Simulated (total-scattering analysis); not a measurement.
# From S(Q) to G(r): range and window, shown on amorphous Si

800 atoms of amorphous Si at 300 K were simulated by classical molecular dynamics, modified Tersoff potential (Kumagai, Izumi, Hara and Sakai, Comput. Mater. Sci. 39, 457 (2007)). The density is 2.38 g/cm³. All curves are averages over 8.4 ps. How it was made: 800 atoms placed at random at 2.4 g/cm³, melted at 2600 K for 8 ps, cooled at 50 K/ps. So fast a quench leaves no time for crystals. In real amorphous material nearly every atom has four neighbours; what goes beyond that here comes from the fast quench and the potential.

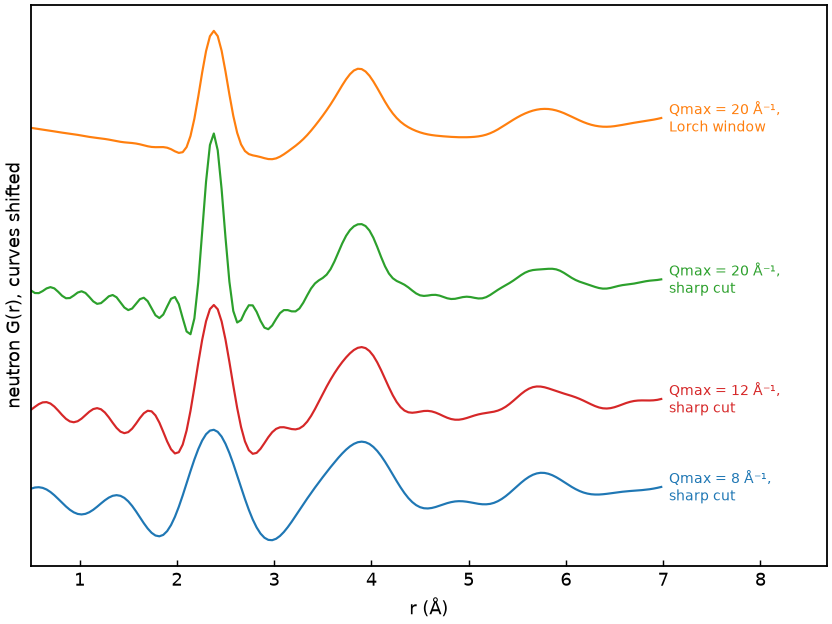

G(r) is the sine transform of Q(S(Q) − 1), and S(Q) is only known up to some Qmax. With a sharp cut and a larger Qmax narrow peaks get sharper: the one at 2.38 Å rises from 2.5 Å⁻² at 8 Å⁻¹ to 6.3 Å⁻² at 20 Å⁻¹. A sharp cut also leaves ripples where there are no pairs, well below the first peak at 2.38 Å. A Lorch window, which fades S(Q) − 1 out towards Qmax, takes most of them away and widens the peaks in return.

The run (LAMMPS, dynamics of 91702 steps in all, Si, 800 atoms) took 5.9 min on 1 thread of AMD EPYC 9R14 (Zen 4), shared host.
